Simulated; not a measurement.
# Vibrational modes of BaTiO₃

BaTiO₃ (space group R3m, No. 160). The arrows show how the atoms move in three of the vibrations at the zone centre; half a period later all arrows turn round. Modes computed with PBEsol by finite displacements in a 1 × 1 × 1 supercell (a plane-wave cutoff of 420 eV and 6 × 6 × 6 k-points in the supercell), at the computed lattice constants.

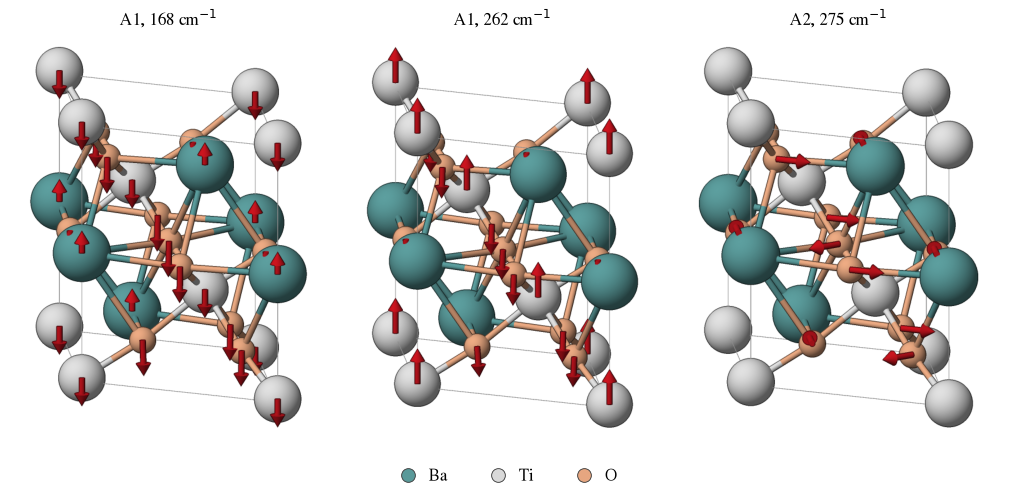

The A1 mode at 168 cm⁻¹: Ba has 41 % of the kinetic energy. It absorbs infrared light. The A1 mode at 262 cm⁻¹: Ti has 57 % of the kinetic energy. It is active in infrared absorption and Raman scattering. The A2 mode at 275 cm⁻¹: the Ba atom and the Ti atom stay at rest and the O atoms move. The electric field that a polar vibration sets up near the zone centre splits off a longitudinal mode at a higher frequency, which isn't drawn here.

Cost of the run (DFPT phonons and Raman tensors, PBEsol, BaTiO3, 5 atoms, k-mesh 6×6×6, cutoff 420 eV): 10 min of wall time on 4 threads of Arm Neoverse N1, shared host.
